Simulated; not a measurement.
**InH2+ (triplet): one geometry, many settings at angle H2–In1–H3 = 180.0°**

Aim: run InH2+ (triplet) at one geometry under a spread of methods and options, and see what each costs and gives.

The runs use an electronic-structure code, Gaussian basis; the settings change from run to run.

13 further runs of the same task are left out: 11 that didn't finish, 2 set aside as unsound or not needed.

### Step 1. The geometry

The geometry derives from a PBE0/def2-TZVP stationary point (not a proven minimum). One angle is set to the value named; bond lengths are kept. No spin-orbit coupling is included. Elements past krypton take def2 core potentials.

3 atoms, charge 1, spin multiplicity 3.

Atoms are counted from 1 here; the program's logs count them from 0.

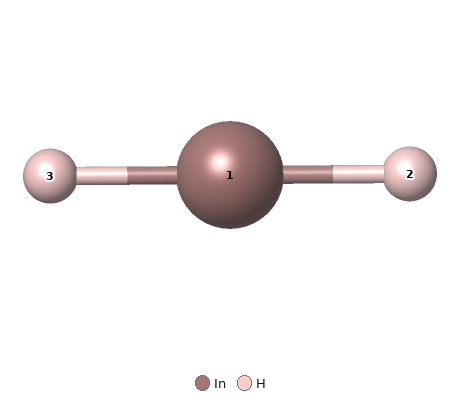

The geometry (indium brown, hydrogen pink); atoms are numbered from 1 in the order of the file.

Coordinates:

```
In    0.00000    0.00000    0.00000
H     0.00000    0.00000   -1.96635
H     0.00000    0.00000    1.96635
```

### Step 2. MP2 on ROHF/def2-SVP

File in.yaml:

```yaml
crystal:
  periodic: [false, false, false]
  atoms:
    - {symbol: In, position_ang: [0.000000, 0.000000, 0.000000]}
    - {symbol: H, position_ang: [0.000000, 0.000000, -1.966351]}
    - {symbol: H, position_ang: [0.000000, 0.000000, 1.966351]}
basis:
  gaussian: {orbitals: def2-SVP}
total_charge: 1
magnetization: {spin_polarized: false, initial_magnetization: 2}
correlation: {method: mp2, electrons: outside_noble_gas}
```

The run is started by

```bash
dft run in.yaml --threads 1 --pin off --events-out ev --progress --plain --max-ram 2393MiB
```

Standard output:

```text
Functional definition: HF
  name "HF"
  cite "Fock, Z. Phys. 61, 126 (1930) doi:10.1007/BF01340294"
  parent pbe
  exchange = exact_x
  correlation = 0
441 factors; integrals over basis functions are off by at most 5.9e-4 eV
mean field evaluation 1: about -5168.2685 eV, gradient 5.7e0 eV
mean field evaluation 2: about -5168.2853 eV, gradient 5.7e0 eV
mean field evaluation 4: about -5169.0341 eV, gradient 6.8e-1 eV
mean field evaluation 8: about -5169.0399 eV, gradient 1.5e-1 eV
mean field -5169.04003660 eV, -189.9587176439 hartree, gradient 8.3e-7 eV, S^2 2.000000; 0 other end points of the search recorded, 0 dependent functions left out
mean field evaluation 16: about -5168.9288 eV, gradient 2.7e0 eV
9 core orbitals not correlated: weight in the atoms' cores, before any rotation towards them, 0.992 or more for the frozen orbitals, at most 0.008 for the correlated occupied ones
reference -5169.04003660 eV, -189.9587176439 hartree; 3, 1 occupied and 24, 26 virtual orbitals, 441 factors
second order -0.81326829 eV of doubles, -0.04173183 eV of singles
Total energy: -5169.89503672 eV, -189.9901383188 hartree
```

Run time: 2.7 s. Hardware: 1 thread of Intel Xeon at 2.50GHz, shared host.

### Step 3. CISD/def2-mTZVP

Edit in.yaml of step 2 so:

```diff
@@ -7,5 +7,5 @@
 basis:
-  gaussian: {orbitals: def2-SVP}
+  gaussian: {orbitals: def2-mTZVP, fitting: {mean_field: def2-universal-jkfit}}
 total_charge: 1
 magnetization: {spin_polarized: false, initial_magnetization: 2}
-correlation: {method: mp2, electrons: outside_noble_gas}
+correlation: {active_space: {ras: {orbitals: [1, 2, 30], electrons: 4, max_holes: 2, max_particles: 2}, fixed_orbitals: true}}
```

Launched as before.

Standard output:

```text
Functional definition: HF
  name "HF"
  cite "Fock, Z. Phys. 61, 126 (1930) doi:10.1007/BF01340294"
  parent pbe
  exchange = exact_x
  correlation = 0
254 factors; integrals over basis functions are off by at most 8.8e-1 eV
mean field evaluation 1: about -5168.3355 eV, gradient 5.9e0 eV
mean field evaluation 2: about -5168.9677 eV, gradient 2.6e0 eV
mean field evaluation 4: about -5169.1128 eV, gradient 1.4e-1 eV
mean field -5169.11293338 eV, -189.9613965513 hartree, gradient 1.4e-6 eV, S^2 2.000000; 0 other end points of the search recorded, 0 dependent functions left out
reference -5169.11293338 eV, -189.9613965513 hartree; 12, 10 occupied and 30, 32 virtual orbitals, 254 factors
state -5170.32038093 eV, -190.0057694302 hartree
Total energy: -5170.32038093 eV, -190.0057694302 hartree
```

Run time: 4.2 s. Hardware: 1 thread of Intel Xeon at 2.50GHz, shared host.

From the report: 2,084 determinants.

### Step 4. CASCI(4,6)/def2-mTZVP

File in.yaml:

```yaml
crystal:
  periodic: [false, false, false]
  atoms:
    - {symbol: In, position_ang: [0.000000, 0.000000, 0.000000]}
    - {symbol: H, position_ang: [0.000000, 0.000000, -1.966351]}
    - {symbol: H, position_ang: [0.000000, 0.000000, 1.966351]}
basis:
  gaussian: {orbitals: def2-mTZVP}
total_charge: 1
magnetization: {spin_polarized: false, initial_magnetization: 2}
correlation: {active_space: {window: {electrons: 4, orbitals: 6}, fixed_orbitals: true, states: [{multiplicity: 3, weights: [1, 0.5]}]}}
output: {forces: true}
```

Same command.

Standard output (excerpt; [...] marks lines left out):

```text
Functional definition: HF
  name "HF"
  cite "Fock, Z. Phys. 61, 126 (1930) doi:10.1007/BF01340294"
  parent pbe
[...]
868 factors; integrals over basis functions are off by at most 8.6e-8 eV
[...]
mean field -5169.11334435 eV, -189.9614116541 hartree, gradient 4.9e-6 eV, S^2 2.000000; 0 other end points of the search recorded, 0 dependent functions left out
reference -5169.11334435 eV, -189.9614116541 hartree; 12, 10 occupied and 30, 32 virtual orbitals, 868 factors
state -5169.41394943 eV, -189.9724586868 hartree
state -5167.34576808 eV, -189.8964544241 hartree
[...]
Total energy: -5168.72455564 eV, -189.9471239326 hartree
Atom 0 at     0.000000     0.000000     0.000000 Å, force     0.000000    -0.000000     0.000000 eV/Å
Atom 1 at     0.000000     0.000000    -1.966351 Å, force     0.000000     0.000000    -1.441525 eV/Å
Atom 2 at     0.000000     0.000000     1.966351 Å, force    -0.000000    -0.000000     1.441525 eV/Å
Dipole moment:     0.000000     0.000000     0.000000 e Å
```

Run time: 7.5 s. Hardware: 1 thread of Intel Xeon at 2.50GHz, shared host.

From the report: 32 determinants; active occupations (of the averaged states) 1.89, 1.00, 0.75, 0.35, 0.02, 0.00.

### Step 5. MP2 on ROHF/def2-mTZVP

Edit in.yaml of step 4 so:

```diff
@@ -10,3 +10,2 @@
 magnetization: {spin_polarized: false, initial_magnetization: 2}
-correlation: {active_space: {window: {electrons: 4, orbitals: 6}, fixed_orbitals: true, states: [{multiplicity: 3, weights: [1, 0.5]}]}}
-output: {forces: true}
+correlation: {method: mp2, electrons: outside_noble_gas}
```

Same command.

Standard output:

```text
Functional definition: HF
  name "HF"
  cite "Fock, Z. Phys. 61, 126 (1930) doi:10.1007/BF01340294"
  parent pbe
  exchange = exact_x
  correlation = 0
509 factors; integrals over basis functions are off by at most 1.7e-4 eV
mean field evaluation 1: about -5168.3126 eV, gradient 5.9e0 eV
mean field evaluation 2: about -5168.3350 eV, gradient 5.9e0 eV
mean field evaluation 4: about -5169.1012 eV, gradient 8.5e-1 eV
mean field evaluation 8: about -5169.1132 eV, gradient 1.4e-1 eV
mean field -5169.11330205 eV, -189.9614100994 hartree, gradient 5.0e-6 eV, S^2 2.000000; 0 other end points of the search recorded, 0 dependent functions left out
mean field evaluation 16: about -5168.9901 eV, gradient 2.7e0 eV
mean field evaluation 32: about -5169.1338 eV, gradient 5.7e-1 eV
9 core orbitals not correlated: weight in the atoms' cores, before any rotation towards them, 0.992 or more for the frozen orbitals, at most 0.008 for the correlated occupied ones
reference -5169.11330205 eV, -189.9614100994 hartree; 3, 1 occupied and 30, 32 virtual orbitals, 509 factors
second order -0.76473918 eV of doubles, -0.04045368 eV of singles
Total energy: -5169.91849491 eV, -189.9910003914 hartree
```

Wall time 4.2 s (1 thread of Intel Xeon at 2.50GHz, shared host).

### Step 6. BCCD(T) on UHF/def2-SVP

File in.yaml:

```yaml
crystal:
  periodic: [false, false, false]
  atoms:
    - {symbol: In, position_ang: [0.000000, 0.000000, 0.000000]}
    - {symbol: H, position_ang: [0.000000, 0.000000, -1.966351]}
    - {symbol: H, position_ang: [0.000000, 0.000000, 1.966351]}
basis:
  gaussian: {orbitals: def2-SVP}
total_charge: 1
magnetization: {spin_polarized: true, initial_magnetization: 2}
correlation: {method: bccd_t, electrons: outside_noble_gas}
output: {forces: true}
```

Launched as before.

Standard output (excerpt; [...] marks lines left out):

```text
Functional definition: HF
  name "HF"
  cite "Fock, Z. Phys. 61, 126 (1930) doi:10.1007/BF01340294"
  parent pbe
[...]
441 factors; integrals over basis functions are off by at most 5.9e-4 eV
[...]
mean field -5169.09552434 eV, -189.9607567806 hartree, gradient 1.0e-6 eV, S^2 2.004332; 3 other end points of the search recorded, 0 dependent functions left out
determinant -5169.09552434 eV, -189.9607567806 hartree, with singles and doubles -5170.29345566 eV, -190.0047799448 hartree
determinant -5166.74079813 eV, -189.8742221886 hartree, with singles and doubles -5168.37732272 eV, -189.9343633579 hartree
9 core orbitals not correlated: weight in the atoms' cores, before any rotation towards them, 0.991 or more for the frozen orbitals, at most 0.008 for the correlated occupied ones
reference -5169.09552434 eV, -189.9607567806 hartree; 3, 1 occupied and 24, 26 virtual orbitals, 441 factors
second order -0.80031591 eV of doubles, -0.00000000 eV of singles
cycle   1  -1.19930572 eV  change   -9.4e-2 eV  update   1.7e-2
[...]
cycle  11  -1.20907019 eV  change   -1.0e-7 eV  update   2.2e-7
perturbative correction -0.01615423 eV, -0.0005936569 hartree
[...]
Total energy: -5170.32074875 eV, -190.0057829474 hartree
Atom 0 at     0.000000     0.000000     0.000000 Å, force    -0.000000     0.000000     0.000000 eV/Å
Atom 1 at     0.000000     0.000000    -1.966351 Å, force     0.000000    -0.000000    -2.006268 eV/Å
Atom 2 at     0.000000     0.000000     1.966351 Å, force     0.000000     0.000000     2.006268 eV/Å
Dipole moment:     0.000000    -0.000000    -0.000000 e Å
```

It took 9.6 s on 1 thread of Intel Xeon at 2.50GHz, shared host.

From the report: ⟨S²⟩ of the determinant 2.004 (pure triplet: 2.00); correlation -1.2252 eV; largest double amplitude 0.10.

### Step 7. CCSDT/def2-SVP

Edit in.yaml of step 6 so:

```diff
@@ -9,4 +9,4 @@
 total_charge: 1
-magnetization: {spin_polarized: true, initial_magnetization: 2}
-correlation: {method: bccd_t, electrons: outside_noble_gas}
-output: {forces: true}
+magnetization: {spin_polarized: false, initial_magnetization: 2}
+hamiltonian: {xc: {name: PBE0}}
+correlation: {method: ccsdt, electrons: valence}
```

Same command.

Standard output (excerpt; [...] marks lines left out):

```text
Functional definition: PBE0
  name "PBE0"
  cite "Adamo & Barone, J. Chem. Phys. 110, 6158 (1999) doi:10.1063/1.478522"
  cite "Perdew, Burke & Ernzerhof, Phys. Rev. Lett. 77, 3865 (1996) doi:10.1103/PhysRevLett.77.3865"
  parent pbe
[...]
762 factors; integrals over basis functions are off by at most 1.2e-7 eV
[...]
mean field -5194.01449738 eV, -190.8765121491 hartree, gradient 5.4e-7 eV, S^2 2.000000; 0 other end points of the search recorded, 0 dependent functions left out
[...]
4 core orbitals not correlated: weight in the atoms' cores, before any rotation towards them, 1.000 or more for the frozen orbitals, at most 0.000 for the correlated occupied ones
reference -5168.80653907 eV, -189.9501367679 hartree; 8, 6 occupied and 24, 26 virtual orbitals, 762 factors
second order -1.63690393 eV of doubles, -0.20749884 eV of singles
cycle   1  -2.04892635 eV  change   -2.1e-1 eV  update   6.7e-2
[...]
cycle  12  -2.29873133 eV  change    1.5e-8 eV  update   7.8e-7
Total energy: -5171.10527040 eV, -190.0346135861 hartree
```

Wall time 24 s (1 thread of Intel Xeon at 2.50GHz, shared host).

From the report: correlation -2.2987 eV; T1 0.016; largest double amplitude 0.10. The orbitals are Kohn-Sham ones, so correlation energy and T1 don't compare with those on Hartree-Fock orbitals.

### Step 8. The runs in one table

```
                                         level         correlated  functions  energy (eV)   time
                          MP2 on ROHF/def2-SVP  outside noble gas         36   -5169.8950  2.7 s
                               CISD/def2-mTZVP  outside noble gas         42   -5170.3204  4.2 s
CASCI(4,6)/def2-mTZVP (mean of several states)                            42   -5168.7246  7.5 s
                        MP2 on ROHF/def2-mTZVP  outside noble gas         42   -5169.9185  4.2 s
                       BCCD(T) on UHF/def2-SVP  outside noble gas         36   -5170.3207  9.6 s
             CCSDT/def2-SVP (on PBE0 orbitals)            valence         36   -5171.1053   24 s
```

### Step 9. What came out

| quantity | value |
| --- | --- |
| runs | 6 |
| quickest | MP2 on ROHF/def2-SVP, 2.7 s |
| slowest | CCSDT/def2-SVP (on PBE0 orbitals), 24 s |

What this shows: Total energies in different bases, with other cores or another treatment of relativity can't be set against each other. CCSDT/def2-SVP (on PBE0 orbitals) took 9 times as long as MP2 on ROHF/def2-SVP; the jobs differ in more than the method.
